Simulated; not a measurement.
# Run report: CH$_{8}$Cl$_{2}$OSi$_{2}$, single-point calculation

CH$_{8}$Cl$_{2}$OSi$_{2}$, computed with RKS PBE0-D4/def2-TZVPP.

The geometry is the reactant side of a reaction. The reaction was set up to form Si1–O7 and Si2–H6 and to break Si1–Si2 and H6–O7 (atoms counted from 1 in the order of the input); sticks are drawn by distance alone. The geometry comes from this level: PBE0-D4/def2-TZVP.

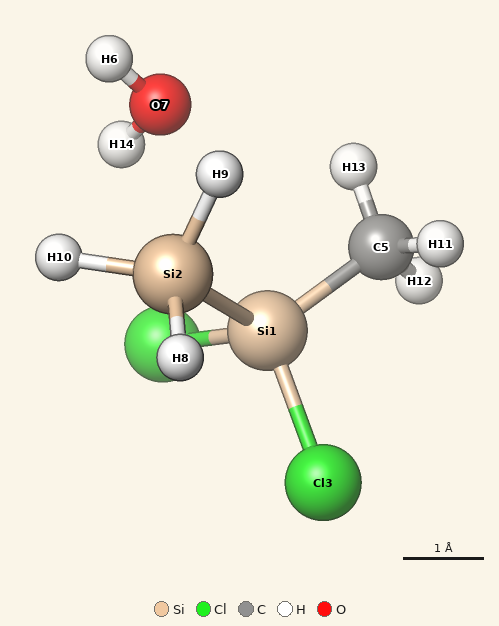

*The structure as given in the input (ball-and-stick view, seen at a tilt; atoms are numbered from 1 in the order of the input).*

Bond lengths as drawn: Cl–Si 2.07 to 2.08 Å, C–H 1.09 Å, C–Si 1.85 Å, H–O 0.96 Å, H–Si 1.49 Å and Si–Si 2.35 Å.

Key numbers

- outcome: converged
- total energy: −44003.1346 eV
- mean-field energy: −44002.7625 eV
- dispersion energy: −0.3720 eV
- SCF solution under orbital rotations: stable
- HOMO: −7.94 eV
- LUMO: −0.30 eV
- hardware: 4 CPU threads and a GPU, shared host
- wall time: 5.5 s (CPU time 4.9 s)
- peak memory: 0.87 GiB

Input
```yaml
crystal:
  periodic: [false, false, false]
  atoms:
    - {symbol: Si, position_ang: [-0.196504, -0.079170, -1.109584]}
    - {symbol: Si, position_ang: [0.802893, -1.649011, 0.317324]}
    - {symbol: Cl, position_ang: [0.193668, -0.641022, -3.058818]}
    - {symbol: Cl, position_ang: [-2.262210, -0.182196, -0.890895]}
    - {symbol: C, position_ang: [0.329007, 1.683638, -0.902413]}
    - {symbol: H, position_ang: [-0.741489, 0.031370, 2.805179]}
    - {symbol: O, position_ang: [-0.818019, 0.457952, 1.948472]}
    - {symbol: H, position_ang: [1.555837, -2.639165, -0.499609]}
    - {symbol: H, position_ang: [1.755711, -0.972674, 1.235621]}
    - {symbol: H, position_ang: [-0.229365, -2.373399, 1.102438]}
    - {symbol: H, position_ang: [1.402533, 1.771994, -1.086696]}
    - {symbol: H, position_ang: [-0.200892, 2.322119, -1.612297]}
    - {symbol: H, position_ang: [0.114952, 2.010072, 0.116770]}
    - {symbol: H, position_ang: [-1.706021, 0.259494, 1.634509]}
basis:
  gaussian: {orbitals: def2-TZVPP}
hamiltonian: {xc: pbe0, dispersion: d4}
output: {orbitals: {seedname: orbitals}}
```

Launch command:
```bash
dft run in.yaml --threads 4 --pin off --events-out ev --progress --plain --max-ram 66560MiB --backend cuda --devices 0, --max-vram 37GiB
```

The program's output
```
Functional definition: PBE0
  name "PBE0"
  cite "Adamo & Barone, J. Chem. Phys. 110, 6158 (1999) doi:10.1063/1.478522"
  cite "Perdew, Burke & Ernzerhof, Phys. Rev. Lett. 77, 3865 (1996) doi:10.1103/PhysRevLett.77.3865"
  parent pbe
  parameter a = 0.25
  parameter kappa = 0.804
  parameter beta = 0.06672455060314922
  exchange = (1 - a)*pbe_x(kappa = kappa, mu = beta*pi^2/3) + a*exact_x
  correlation = pbe_c(beta = beta)
2035 factors; their error is unknown
mean field evaluation 1: about -43993.7468 eV, gradient 6.9e1 eV
mean field evaluation 2: about -43986.1086 eV, gradient 9.1e1 eV
mean field evaluation 4: about -44002.6358 eV, gradient 3.8e0 eV
mean field evaluation 8: about -44002.6654 eV, gradient 4.0e-2 eV
mean field evaluation 16: about -44002.7625 eV, gradient 1.0e-4 eV
mean field -44002.76249878 eV, -1617.0716956865 hartree, gradient 2.2e-5 eV, S^2 0.000000; 0 other end points of the search recorded, 0 dependent functions left out
reference -44002.76253669 eV, -1617.0716970795 hartree; 42, 42 occupied and 300, 300 virtual orbitals, 2035 factors
Total energy: -44003.13455204 eV, -1617.0853683915 hartree
```

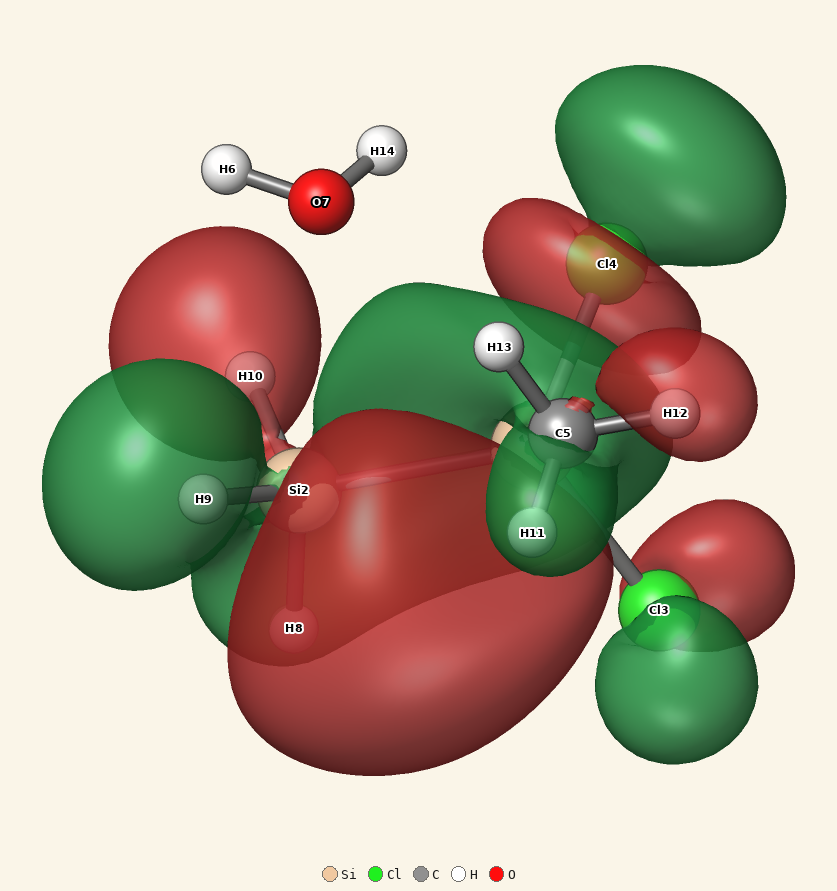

*One frontier orbital at ±0.05 Å⁻³ᐟ² (green and red are the two phases), seen at a tilt.*

The LUMO, at −0.30 eV.

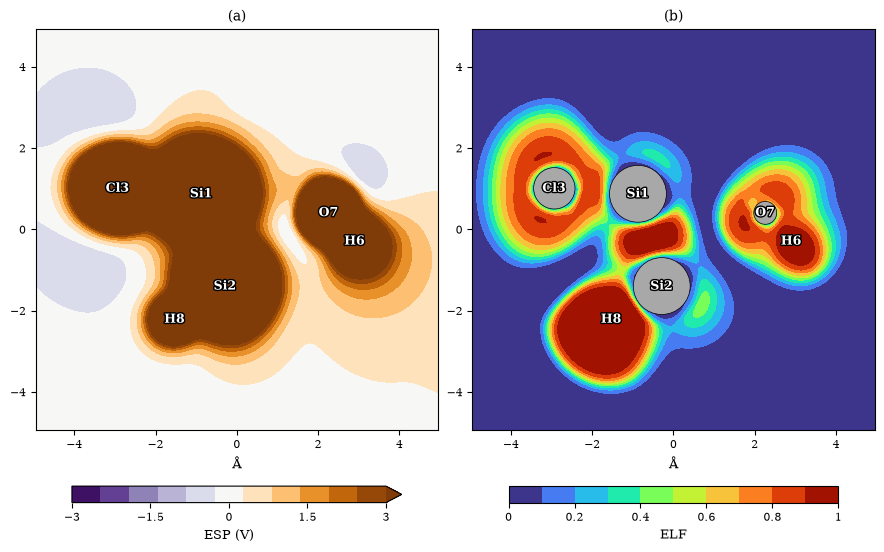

*(a) electrostatic potential; (b) ELF on the plane of atoms Si1, Si2 and H8. Grey discs, where drawn, cover atomic cores.*

The section cuts through Si, Cl, H and O sites. Si2···O7 (3.12 Å): the ELF is only about 0.05 between them; a non-bonded, intermolecular contact. Si–H (1.49 Å): the ELF climbs to about 1 towards the hydrogen.

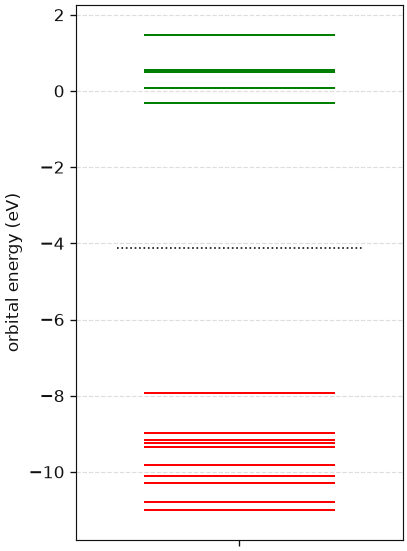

*Orbital energies near the frontier; the dotted line parts filled from empty levels, and levels within 0.02 eV of each other stand side by side.*

Highest filled −7.94 eV, lowest empty −0.30 eV, 7.64 eV apart.

Hardware: one NVIDIA H100 GPU, with 4 threads of AMD EPYC 7R13. The machine and GPU were shared, and the program was a development build.
